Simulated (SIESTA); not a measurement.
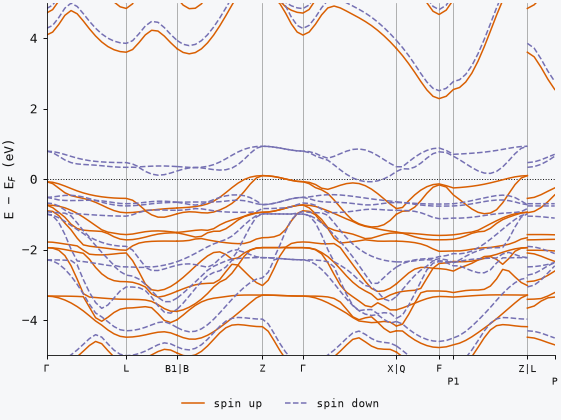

Band structure. Energies are counted from the Fermi level.

Question: Which Bravais lattice do the labels of the path belong to?

Answer: A rhombohedral lattice: the path Γ–L–B1|B–Z–Γ–X|Q–F–P1–Z|L–P runs through the special points of its Brillouin zone.

System: NiI2, space group R-3m, 3 atoms in the primitive cell; a = 3.892 Å, c = 19.634 Å (hexagonal axes).

Computed with SIESTA 5.4.2: AM05, PseudoDojo 0.4 standard (PBEsol files), collinear spin, ferromagnetic start, no spin-orbit coupling, 8×8×8 k mesh, Fermi-Dirac smearing of 0.05 eV.

Question: Does this material conduct, going by its bands?

Answer: A metal: bands cross the Fermi level along this path.

Question: Which levels at Γ lie nearest to the Fermi level?

Answer: At Γ the nearest levels lie 0.08 eV below and 0.79 eV above the Fermi level.

The run ends ferromagnetic, with 1.90 μB a cell. The potentials were made for another functional. The basis of atomic orbitals isn't converged, which shifts gaps and empty levels. Semilocal functionals often make such compounds metallic where correlation or magnetic order opens a gap, which also shifts bond lengths. Spin-orbit coupling is left out, which matters for I. The magnetic state is the one that this start led to; another may lie lower. Bands are joined in order of energy, so crossings between the computed points show as kinks or gaps. In reduced coordinates of the cell that was run, L is (0.5, 0, 0), B1 is (0.5, 0.186, −0.186), B is (0.814, 0.5, 0.186), Z is (0.5, 0.5, 0.5), X is (0.343, 0, −0.343), Q is (0.657, 0.343, 0), F is (0.5, 0.5, 0), P1 is (0.657, 0.657, 0.186) and P is (0.814, 0.343, 0.343).

Cost: the AM05 band structure behind this (3 atoms in its input) needed 4.2 min on one thread of Arm Neoverse V2. Launch command: `siesta < NiI2.fdf > NiI2.out 2>&1`. The host was shared with other jobs, which can slow a run.
